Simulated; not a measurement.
# HgSe: simulated valence spectra at two photon energies

HgSe in the cubic space group F4̄3m, with a = 6.078 Å. An LDA calculation by the program (a plane-wave cutoff of 420 eV and 8 × 8 × 8 k-points); the density of states was taken on 14 × 14 × 14 k-points. Each shell's density of states is weighted with its atomic cross section and broadened (Gaussian of 0.6 eV, Lorentzian of 0.05 eV growing by 0.05 eV per eV of depth).

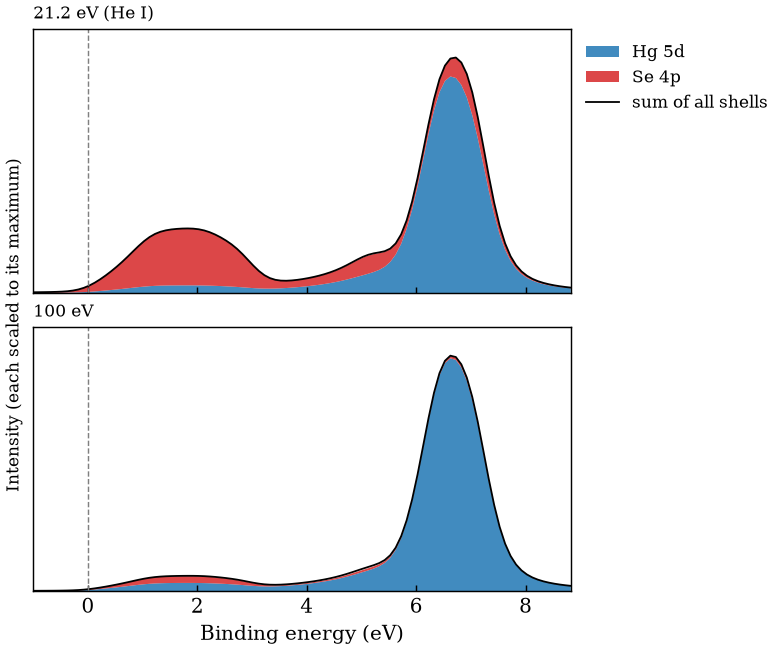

At 21.2 eV the plotted intensity is mostly Hg 5d (65 %) with Se 4p (35 %). At 100 eV the plotted intensity is almost purely Hg 5d (93 %). The share of Hg 5d grows the most on going to the higher photon energy. Between 21.2 and 100 eV the cross section per electron falls by a factor of 76 for Se 4p and of 8.5 for Hg 5d. Deeper filled states (mostly Se 4s, near 13.2 eV) aren't shown.

The levels are Kohn–Sham ones, so measured peaks can lie elsewhere, and satellites and background are missing. LDA puts filled localised shells such as Hg 5d too close to the Fermi level. Counted by oxidation states this would be a semiconductor: LDA makes gaps too small and may have closed this one. Spin–orbit coupling is left out; it splits the Hg 5d level in two, over 1 eV apart.

The run (SCF, bands and DOS, LDA, HgSe, 2 atoms, k-mesh 8×8×8, cutoff 420 eV, dense mesh 14×14×14) took 4.6 s on 4 threads of Arm Neoverse V2, shared host.
